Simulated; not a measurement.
# A sum rule for CdS

Hawleyite (CdS), cubic, space group F4̄3m (No. 216), a = 5.833 Å. The response was computed with r²SCAN, from independent transitions between the bands, on a mesh of 8 × 8 × 8 k-points, with Gaussian lines of 0.25 eV full width.

By the Kramers–Kronig relation, ε₂ at all energies fixes ε₁ at zero, which with the ions held still is ε∞.

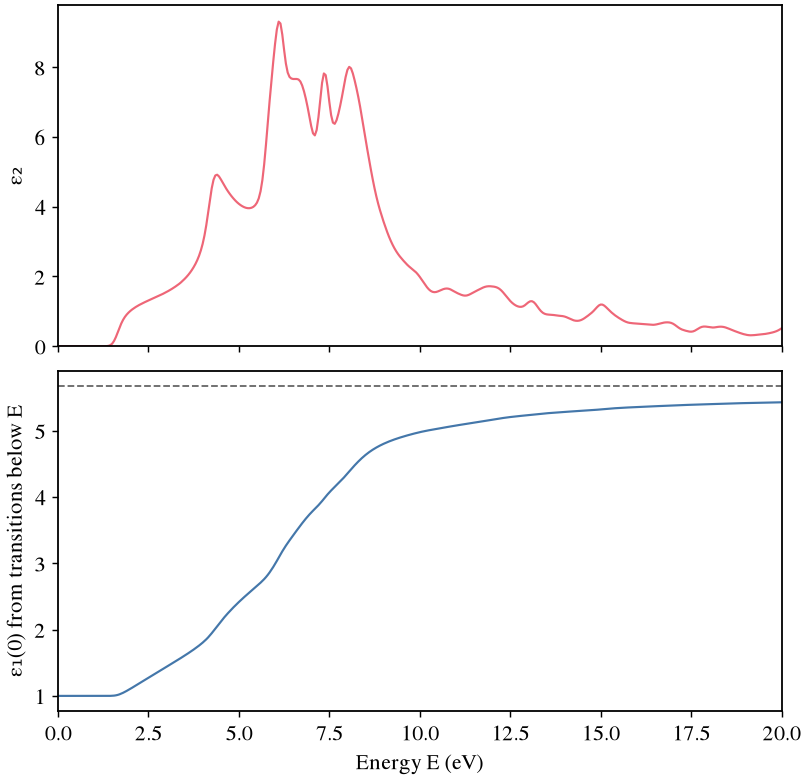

The lower curve adds up the transitions by ε₁(0) = 1 + (2/π) ∫ ε₂(E)/E dE, from zero to the energy on the axis. The dashed line marks where the run's own curve of ε₁ starts, 5.67. Half of what exceeds 1 is reached at 6.4 eV; transitions above 8 eV add 1.32. The integral ends at 5.43, so a small part comes from transitions beyond the plot. Weighted with E instead of 1/E, the same integral counts electrons: up to 20 eV it comes to 8.3 electrons for each CdS.

Local fields, left out here, as a rule lower ε∞. The attraction between electron and hole is left out; it would move strength to lower energies. Since r²SCAN tends to underestimate gaps, a measured ε∞ is probably lower.

The run (SCF and optical response, r2SCAN, CdS, 2 atoms, k-mesh 7×7×7, cutoff 500 eV, dense mesh 8×8×8) took 5.8 s on 4 threads of Intel Xeon 6975P-C (Granite Rapids), shared host.
